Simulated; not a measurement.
# KCl: infrared lines

Sylvite (KCl) in the cubic space group Fm3̄m; a = 6.075 Å. The modes were computed with LDA by linear response (a plane-wave cutoff of 980 eV and 6 × 6 × 6 k-points). Each line is drawn with a width of 12 cm⁻¹, chosen for the plot; the lines are those of transverse modes, and the longitudinal ones of polar modes lie higher.

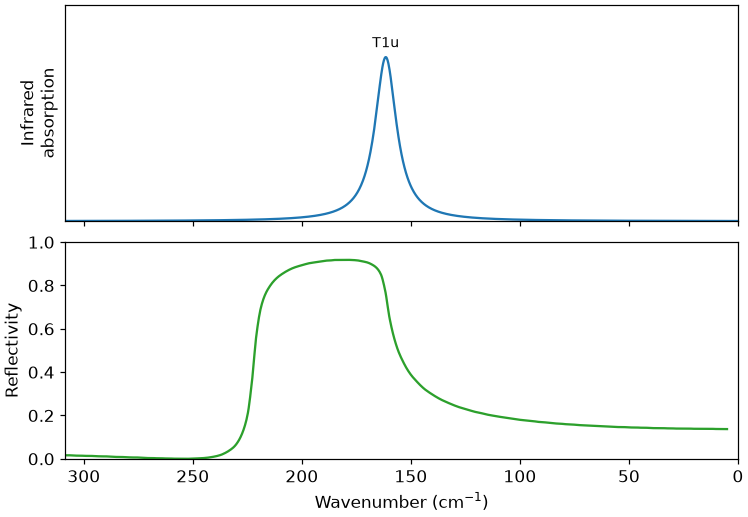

With two atoms in the primitive cell there are 3 optical modes. The two transverse ones lie at 161.5 cm⁻¹; the longitudinal one is lifted by its electric field. No mode appears in both spectra, as must be in a crystal with inversion symmetry. The vibrations raise the dielectric constant from 2.51 (electrons alone) to 4.74. By the Lyddane–Sachs–Teller relation the longitudinal partner of the single infrared mode then lies at 222 cm⁻¹. More than 80 % of the light is reflected from about 160 to 215 cm⁻¹: the reststrahlen band. The reflectivity treats each mode as an oscillator whose damping is assumed to be 2 % of its frequency.

Cost of the run (DFPT phonons and Raman tensors, LDA, KCl, 2 atoms, k-mesh 6×6×6, cutoff 979.6 eV): 80 s of wall time on 2 threads of AMD EPYC 9R14 (Zen 4), shared host.
